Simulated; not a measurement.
# Relaxation around Pt on the Mg site in MgO

Pt on the Mg site in MgO, a crystal with space group Fm3̄m: charge state −1, in a supercell of 54 atoms whose total spin moment was set to 1 μB. The atoms were relaxed with r²SCAN.

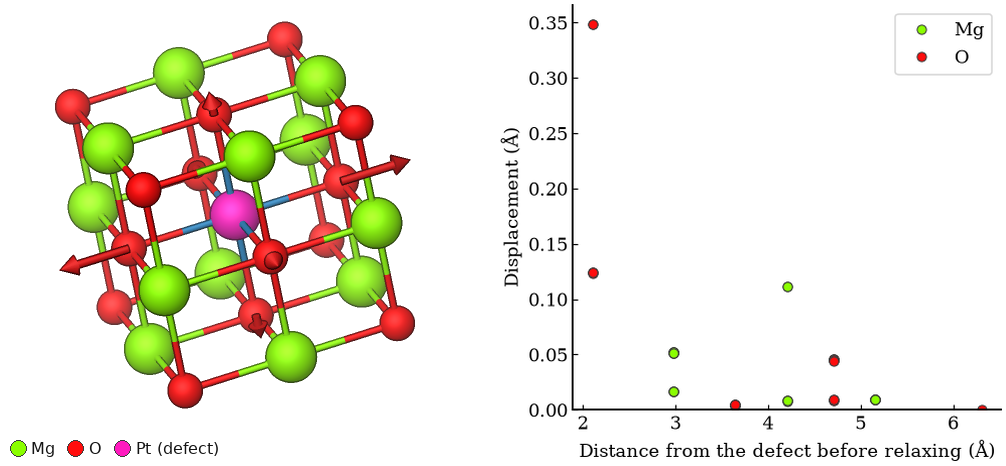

Left: the surroundings of the defect before relaxing, with arrows 4 times as long as the displacements. Right: how far each other atom moves.

The nearest neighbours of the Pt atom are six O. Their distance from it grows from 2.10 to 2.30 Å on average. They don't all do so alike: afterwards they lie between 2.23 and 2.45 Å away. The largest displacement of another atom is 0.35 Å; beyond 4.5 Å, half the shortest distance between a defect and its periodic image, no atom moves by more than 0.05 Å.

Run time: 10 min on 4 threads of Arm Neoverse V1, shared host (relaxation of atoms, r2SCAN, spin-polarised, Mg26PtO27, 54 atoms, charge -1, k-mesh 1×1×1, cutoff 500 eV).
